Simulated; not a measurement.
# CPO+ (triplet): one geometry, many settings

Aim: run CPO+ (triplet) at one geometry under a spread of methods and options, and see what each costs and gives.

Program: an electronic-structure code, Gaussian basis. Level of theory: the settings change from run to run. These are calculated values, not measurements.

16 further runs of the same task are left out: 4 that didn't finish, 12 set aside as unsound or not needed. Runs told in other sessions of the task aren't counted.

**1. The geometry**

The geometry is a PBE0/def2-TZVP stationary point (not a proven minimum) of the parent state, kept for this charge and spin.

3 atoms, charge 1, spin multiplicity 3.

Atoms are counted from 1 here; the program's logs count them from 0.

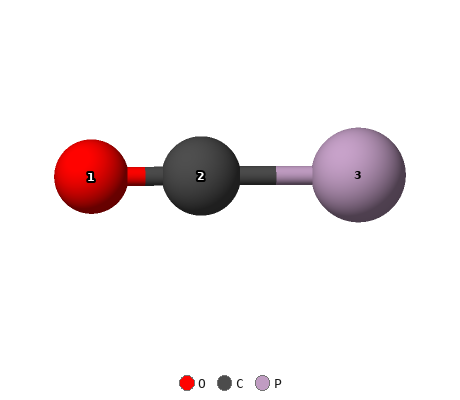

The structure; oxygen red, carbon dark grey, phosphorus pink; atoms are numbered from 1 in the order of the file.

**2. MP2 on UHF/cc-pVDZ**

Contents of in.yaml:

```yaml
crystal:
  periodic: [false, false, false]
  atoms:
    - {symbol: O, position_ang: [0.000000, 0.000000, 1.323100]}
    - {symbol: C, position_ang: [0.000000, 0.000000, 0.166400]}
    - {symbol: P, position_ang: [0.000000, 0.000000, -1.489500]}
basis:
  gaussian: {orbitals: cc-pVDZ}
total_charge: 1
magnetization: {spin_polarized: true, initial_magnetization: 2}
correlation: {method: mp2, electrons: outside_noble_gas}
accuracy: high
```

On the command line:

```
$ dft run in.yaml --threads 1 --pin off --events-out ev --progress --plain --max-ram 2393MiB
```

Output:

```text
Functional definition: HF
  name "HF"
  cite "Fock, Z. Phys. 61, 126 (1930) doi:10.1007/BF01340294"
  parent pbe
  exchange = exact_x
  correlation = 0
882 factors; integrals over basis functions are off by at most 3.8e-9 eV
mean field evaluation 1: about -12322.3470 eV, gradient 3.8e1 eV
mean field evaluation 2: about -12322.3561 eV, gradient 3.8e1 eV
mean field evaluation 4: about -12330.0180 eV, gradient 5.4e0 eV
mean field evaluation 8: about -12330.4616 eV, gradient 5.3e-1 eV
mean field evaluation 16: about -12330.4844 eV, gradient 1.5e-8 eV
mean field evaluation 32: about -12330.4844 eV, gradient 1.7e-8 eV
mean field -12330.48441874 eV, -453.1369444862 hartree, gradient 1.7e-8 eV, S^2 2.142311; 0 other end points of the search recorded, 0 dependent functions left out
7 core orbitals not correlated: weight in the atoms' cores, before any rotation towards them, 1.000 or more for the frozen orbitals, at most 0.000 for the correlated occupied ones
reference -12330.48441874 eV, -453.1369444862 hartree; 8, 6 occupied and 31, 33 virtual orbitals, 882 factors
second order -9.79817065 eV of doubles, -0.00000000 eV of singles
Total energy: -12340.28258939 eV, -453.4970206162 hartree
```

It took 1.1 s on 1 thread of Arm Neoverse V1, shared host.

From the report: ⟨S²⟩ of the determinant 2.142 (pure triplet: 2.00).

**3. HF (UHF)/cc-pVDZ**

in.yaml: that of step 2 with these lines changed.

```diff
@@ -10,3 +10,3 @@
 magnetization: {spin_polarized: true, initial_magnetization: 2}
-correlation: {method: mp2, electrons: outside_noble_gas}
-accuracy: high
+hamiltonian: {xc: hf}
+output: {forces: true, orbitals: {seedname: orbitals}}
```

The command is unchanged.

Output, shortened:

```text
Functional definition: HF
  name "HF"
  cite "Fock, Z. Phys. 61, 126 (1930) doi:10.1007/BF01340294"
  parent pbe
[...]
454 factors; integrals over basis functions are off by at most 1.3e-3 eV
[...]
mean field -12330.48434490 eV, -453.1369417728 hartree, gradient 2.6e-5 eV, S^2 2.142313; 2 other end points of the search recorded, 0 dependent functions left out
[...]
reference -12330.48434490 eV, -453.1369417728 hartree; 15, 13 occupied and 31, 33 virtual orbitals, 454 factors
Total energy: -12330.48434490 eV, -453.1369417728 hartree
Atom 0 at     0.000000     0.000000     1.323100 Å, force     0.000000     0.000000    -5.339801 eV/Å
Atom 1 at     0.000000     0.000000     0.166400 Å, force    -0.000000    -0.000000     8.812830 eV/Å
Atom 2 at     0.000000     0.000000    -1.489500 Å, force     0.000000    -0.000000    -3.473028 eV/Å
Dipole moment:    -0.000000     0.000000    -0.387637 e Å
```

Run time: 1 s. Hardware: 1 thread of Arm Neoverse V1, shared host.

From the report: ⟨S²⟩ of the determinant 2.142 (pure triplet: 2.00).

**4. CCSD(T) on UHF/cc-pVDZ**

in.yaml: that of step 3 with these lines changed.

```diff
@@ -10,3 +10,2 @@
 magnetization: {spin_polarized: true, initial_magnetization: 2}
-hamiltonian: {xc: hf}
-output: {forces: true, orbitals: {seedname: orbitals}}
+correlation: {method: ccsd_t, electrons: valence, diis_vectors: 1}
```

Launched as before.

Output, shortened:

```text
Functional definition: HF
  name "HF"
  cite "Fock, Z. Phys. 61, 126 (1930) doi:10.1007/BF01340294"
  parent pbe
[...]
454 factors; integrals over basis functions are off by at most 1.3e-3 eV
[...]
mean field -12330.48434490 eV, -453.1369417728 hartree, gradient 8.3e-7 eV, S^2 2.142312; 0 other end points of the search recorded, 0 dependent functions left out
7 core orbitals not correlated: weight in the atoms' cores, before any rotation towards them, 1.000 or more for the frozen orbitals, at most 0.000 for the correlated occupied ones
reference -12330.48434490 eV, -453.1369417728 hartree; 8, 6 occupied and 31, 33 virtual orbitals, 454 factors
second order -9.79815391 eV of doubles, -0.00000000 eV of singles
cycle   1  -9.83966595 eV  change   -4.2e-2 eV  update   1.1e-1
[...]
cycle  19  -10.49244685 eV  change    1.0e-5 eV  update   5.6e-6
perturbative correction -0.42823092 eV, -0.0157371961 hartree
Total energy: -12341.40502267 eV, -453.5382692785 hartree
```

Run time: 2.4 s. Hardware: 1 thread of Arm Neoverse V1, shared host.

From the report: ⟨S²⟩ of the determinant 2.142 (pure triplet: 2.00); correlation -10.9207 eV; T1 0.032; largest double amplitude 0.06.

**5. BCCD(T) on UHF/STO-3G**

in.yaml: that of step 4 with these lines changed.

```diff
@@ -7,5 +7,8 @@
 basis:
-  gaussian: {orbitals: cc-pVDZ}
+  gaussian: {orbitals: STO-3G}
 total_charge: 1
 magnetization: {spin_polarized: true, initial_magnetization: 2}
-correlation: {method: ccsd_t, electrons: valence, diis_vectors: 1}
+hamiltonian: {pseudopotentials: {relativity: none}}
+correlation: {method: bccd_t, electrons: all}
+accuracy: high
+output: {forces: true}
```

Launched as before.

Output, shortened:

```text
Functional definition: HF
  name "HF"
  cite "Fock, Z. Phys. 61, 126 (1930) doi:10.1007/BF01340294"
  parent pbe
[...]
324 factors; integrals over basis functions are off by at most 3.1e-8 eV
[...]
mean field -12188.49145628 eV, -447.9187993620 hartree, gradient 1.1e-8 eV, S^2 2.234659; 3 other end points of the search recorded, 0 dependent functions left out
reference -12188.49145628 eV, -447.9187993620 hartree; 15, 13 occupied and 4, 6 virtual orbitals, 324 factors
second order -3.74972557 eV of doubles, -0.00000000 eV of singles
cycle   1  -4.02972150 eV  change   -2.8e-1 eV  update   9.8e-2
[...]
cycle  24  -4.49394624 eV  change    1.0e-9 eV  update   1.5e-9
perturbative correction -0.21777612 eV, -0.0080031247 hartree
[...]
Total energy: -12193.20317863 eV, -448.0919519648 hartree
Atom 0 at     0.000000     0.000000     1.323100 Å, force     0.000000    -0.000000     6.413170 eV/Å
Atom 1 at     0.000000     0.000000     0.166400 Å, force    -0.000000     0.000000    -1.899947 eV/Å
Atom 2 at     0.000000     0.000000    -1.489500 Å, force     0.000000     0.000000    -4.513223 eV/Å
Dipole moment:    -0.000000    -0.000000    -0.151175 e Å
```

It took 2.8 s on 1 thread of Arm Neoverse V1, shared host.

From the report: ⟨S²⟩ of the determinant 2.235 (pure triplet: 2.00); correlation -4.7117 eV; largest double amplitude 0.09.

**6. BCCD(T) on ROHF/cc-pVDZ**

Contents of in.yaml:

```yaml
crystal:
  periodic: [false, false, false]
  atoms:
    - {symbol: O, position_ang: [0.000000, 0.000000, 1.323100]}
    - {symbol: C, position_ang: [0.000000, 0.000000, 0.166400]}
    - {symbol: P, position_ang: [0.000000, 0.000000, -1.489500]}
basis:
  gaussian: {orbitals: cc-pVDZ}
total_charge: 1
magnetization: {spin_polarized: false, initial_magnetization: 2}
correlation: {method: bccd_t, electrons: valence, diis_vectors: 12}
```

Launched as before.

Output, shortened:

```text
Functional definition: HF
  name "HF"
  cite "Fock, Z. Phys. 61, 126 (1930) doi:10.1007/BF01340294"
  parent pbe
[...]
454 factors; integrals over basis functions are off by at most 1.3e-3 eV
[...]
mean field -12330.11457358 eV, -453.1233529271 hartree, gradient 1.4e-6 eV, S^2 2.000000; 2 other end points of the search recorded, 0 dependent functions left out
7 core orbitals not correlated: weight in the atoms' cores, before any rotation towards them, 1.000 or more for the frozen orbitals, at most 0.000 for the correlated occupied ones
reference -12330.11457358 eV, -453.1233529271 hartree; 8, 6 occupied and 31, 33 virtual orbitals, 454 factors
second order -10.37716889 eV of doubles, -0.10661370 eV of singles
cycle   1  -10.20602505 eV  change    2.8e-1 eV  update   1.3e-1
[...]
cycle  12  -10.80837391 eV  change    3.9e-6 eV  update   8.9e-6
perturbative correction -0.49812132 eV, -0.0183056209 hartree
Total energy: -12341.42106880 eV, -453.5388589628 hartree
```

Run time: 2.7 s. Hardware: 1 thread of Arm Neoverse V1, shared host.

From the report: correlation -11.3065 eV; largest double amplitude 0.06.

**7. CASSCF(2,5)/STO-3G**

in.yaml: that of step 6 with these lines changed.

```diff
@@ -7,5 +7,6 @@
 basis:
-  gaussian: {orbitals: cc-pVDZ}
+  gaussian: {orbitals: STO-3G}
 total_charge: 1
 magnetization: {spin_polarized: false, initial_magnetization: 2}
-correlation: {method: bccd_t, electrons: valence, diis_vectors: 12}
+correlation: {active_space: {window: {electrons: 2, orbitals: 5}}}
+output: {forces: true}
```

The command is unchanged.

Output, shortened:

```text
Functional definition: HF
  name "HF"
  cite "Fock, Z. Phys. 61, 126 (1930) doi:10.1007/BF01340294"
  parent pbe
[...]
231 factors; integrals over basis functions are off by at most 3.1e-5 eV
[...]
mean field -12188.03504161 eV, -447.9020264323 hartree, gradient 2.0e-6 eV, S^2 2.000000; 0 other end points of the search recorded, 0 dependent functions left out
reference -12188.03504161 eV, -447.9020264323 hartree; 15, 13 occupied and 4, 6 virtual orbitals, 231 factors
state -12188.16453100 eV, -447.9067850794 hartree
[...]
Total energy: -12188.16453100 eV, -447.9067850794 hartree
Atom 0 at     0.000000     0.000000     1.323100 Å, force    -0.000000     0.000000    -0.593988 eV/Å
Atom 1 at     0.000000     0.000000     0.166400 Å, force     0.000000    -0.000000     4.854369 eV/Å
Atom 2 at     0.000000     0.000000    -1.489500 Å, force     0.000000     0.000000    -4.260381 eV/Å
Dipole moment:    -0.000000     0.000000    -0.303729 e Å
```

Run time: 0.33 s. Hardware: 1 thread of Arm Neoverse V1, shared host.

From the report: 25 determinants; active occupations 0.99, 0.99, 0.01, 0.01, 0.00.

**8. MP2 on ROHF/cc-pVDZ**

in.yaml: that of step 7 with these lines changed.

```diff
@@ -7,6 +7,7 @@
 basis:
-  gaussian: {orbitals: STO-3G}
+  gaussian: {orbitals: cc-pVDZ}
 total_charge: 1
 magnetization: {spin_polarized: false, initial_magnetization: 2}
-correlation: {active_space: {window: {electrons: 2, orbitals: 5}}}
+correlation: {method: mp2, electrons: outside_noble_gas}
+accuracy: high
 output: {forces: true}
```

The command is unchanged.

Output, shortened:

```text
Functional definition: HF
  name "HF"
  cite "Fock, Z. Phys. 61, 126 (1930) doi:10.1007/BF01340294"
  parent pbe
[...]
882 factors; integrals over basis functions are off by at most 3.8e-9 eV
[...]
mean field -12330.11464782 eV, -453.1233556555 hartree, gradient 2.4e-8 eV, S^2 2.000000; 2 other end points of the search recorded, 0 dependent functions left out
7 core orbitals not correlated: weight in the atoms' cores, before any rotation towards them, 1.000 or more for the frozen orbitals, at most 0.000 for the correlated occupied ones
reference -12330.11464782 eV, -453.1233556555 hartree; 8, 6 occupied and 31, 33 virtual orbitals, 882 factors
second order -10.37718486 eV of doubles, -0.10661382 eV of singles
[...]
Total energy: -12340.59844651 eV, -453.5086281510 hartree
Atom 0 at     0.000000     0.000000     1.323100 Å, force     0.000000     0.000000    -0.382895 eV/Å
Atom 1 at     0.000000     0.000000     0.166400 Å, force    -0.000000    -0.000000     4.262964 eV/Å
Atom 2 at     0.000000     0.000000    -1.489500 Å, force     0.000000    -0.000000    -3.880068 eV/Å
Dipole moment:     0.000000     0.000000    -0.287896 e Å
```

Run time: 2.5 s. Hardware: 1 thread of Arm Neoverse V1, shared host.

**9. NEVPT2(6,7)/6-31G**

in.yaml: that of step 8 with these lines changed.

```diff
@@ -7,7 +7,7 @@
 basis:
-  gaussian: {orbitals: cc-pVDZ}
+  gaussian: {orbitals: 6-31G}
 total_charge: 1
 magnetization: {spin_polarized: false, initial_magnetization: 2}
-correlation: {method: mp2, electrons: outside_noble_gas}
-accuracy: high
+correlation: {method: sc_nevpt2, electrons: all, active_space: {window: {electrons: 6, orbitals: 7}}}
+scf: {lower_state_search: off}
 output: {forces: true}
```

Launched as before.

Output, shortened:

```text
Functional definition: HF
  name "HF"
  cite "Fock, Z. Phys. 61, 126 (1930) doi:10.1007/BF01340294"
  parent pbe
[...]
342 factors; integrals over basis functions are off by at most 2.0e-4 eV
[...]
mean field -12326.64258485 eV, -452.9957596949 hartree, gradient 9.1e-6 eV, S^2 2.000000; 0 other end points of the search recorded, 0 dependent functions left out
reference -12326.64258485 eV, -452.9957596949 hartree; 15, 13 occupied and 16, 18 virtual orbitals, 342 factors
state -12329.50221095 eV, -453.1008490156 hartree
state -12329.50221095 eV, -453.1008490156 hartree; corrected -12333.65970424 eV, -453.2536340760 hartree
[...]
Total energy: -12333.65970424 eV, -453.2536340760 hartree
Atom 0 at     0.000000     0.000000     1.323100 Å, force     0.000000    -0.000000     1.333136 eV/Å
Atom 1 at     0.000000     0.000000     0.166400 Å, force    -0.000000     0.000000     3.842035 eV/Å
Atom 2 at     0.000000     0.000000    -1.489500 Å, force     0.000000    -0.000000    -5.175171 eV/Å
Dipole moment:     0.000000     0.000000    -0.252728 e Å
Checks for a lower state left out: stability, starts, cluster_reference, orbital_swaps, neighbouring_geometries, increment
```

It took 4.4 s on 1 thread of Arm Neoverse V1, shared host.

From the report: 1,225 determinants; active occupations 1.93, 1.93, 1.01, 1.01, 0.06, 0.06, 0.00.

**10. BCCD/cc-pVDZ**

Contents of in.yaml:

```yaml
crystal:
  periodic: [false, false, false]
  atoms:
    - {symbol: O, position_ang: [0.000000, 0.000000, 1.323100]}
    - {symbol: C, position_ang: [0.000000, 0.000000, 0.166400]}
    - {symbol: P, position_ang: [0.000000, 0.000000, -1.489500]}
basis:
  gaussian: {orbitals: cc-pVDZ}
total_charge: 1
magnetization: {spin_polarized: false, initial_magnetization: 2}
hamiltonian: {xc: {name: r2SCAN}}
correlation: {method: bccd, electrons: outside_noble_gas}
accuracy: high
scf: {lower_state_search: light}
```

Same command.

Output, shortened:

```text
Functional definition: r2SCAN
  name "r2SCAN"
  cite "Furness, Kaplan, Ning, Perdew & Sun, J. Phys. Chem. Lett. 11, 8208 (2020) doi:10.1021/acs.jpclett.0c02405"
  cite "Furness, Kaplan, Ning, Perdew & Sun, J. Phys. Chem. Lett. 11, 9248 (2020) doi:10.1021/acs.jpclett.0c03077"
  parent r2scan
[...]
882 factors; integrals over basis functions are off by at most 3.8e-9 eV
[...]
mean field -12359.60435276 eV, -454.2070823232 hartree, gradient 5.5e-9 eV, S^2 2.000000; 0 other end points of the search recorded, 0 dependent functions left out
[...]
7 core orbitals not correlated: weight in the atoms' cores, before any rotation towards them, 1.000 or more for the frozen orbitals, at most 0.000 for the correlated occupied ones
reference -12329.54203560 eV, -453.1023125445 hartree; 8, 6 occupied and 31, 33 virtual orbitals, 882 factors
second order -11.09151379 eV of doubles, -0.53617063 eV of singles
cycle   1  -10.58681207 eV  change     1.0e0 eV  update   1.5e-1
[...]
cycle  24  -11.32435369 eV  change   4.5e-10 eV  update   1.4e-9
Total energy: -12340.86638929 eV, -453.5184748668 hartree
```

It took 11 s on 1 thread of Arm Neoverse V1, shared host.

From the report: correlation -11.3244 eV; largest double amplitude 0.06.

**11. All runs side by side**

Where basis and cores are those of an earlier UCCSDT(Q)/cc-pVDZ run (-12341.5021 eV), and the records show the same count of frozen orbitals and kind of state, the miss against it is given; a blank cell means that this couldn't be shown.

| level | correlated | functions | energy (eV) | from UCCSDT(Q) (meV) | time |
| --- | --- | --- | --- | --- | --- |
| MP2 on UHF/cc-pVDZ | outside noble gas | 46 | -12340.2826 | 1219.5 | 1.1 s |
| HF (UHF)/cc-pVDZ |  | 46 | -12330.4843 | 11017.8 | 1 s |
| CCSD(T) on UHF/cc-pVDZ | valence | 46 | -12341.4050 | 97.1 | 2.4 s |
| BCCD(T) on UHF/STO-3G | all | 19 | -12193.2032 |  | 2.8 s |
| BCCD(T) on ROHF/cc-pVDZ | valence | 46 | -12341.4211 | 81.0 | 2.7 s |
| CASSCF(2,5)/STO-3G |  | 19 | -12188.1645 |  | 0.33 s |
| MP2 on ROHF/cc-pVDZ | outside noble gas | 46 | -12340.5984 | 903.7 | 2.5 s |
| NEVPT2(6,7)/6-31G | all | 31 | -12333.6597 |  | 4.4 s |
| BCCD/cc-pVDZ (on r2SCAN orbitals) | outside noble gas | 46 | -12340.8664 | 635.7 | 11 s |

**12. Summary of results**

```
quantity                                    value
    runs                                        9
quickest               CASSCF(2,5)/STO-3G, 0.33 s
 slowest  BCCD/cc-pVDZ (on r2SCAN orbitals), 11 s
```

In words: Total energies in different bases, with other cores or another treatment of relativity can't be set against each other. BCCD/cc-pVDZ (on r2SCAN orbitals) took 33 times as long as CASSCF(2,5)/STO-3G; the jobs differ in more than the method. Among the correlated runs with a miss given, it spans +81 to +1220 meV. Hartree-Fock, CASSCF and CASCI lack dynamic correlation by design. Cores frozen from Kohn-Sham orbitals shift the total energy.
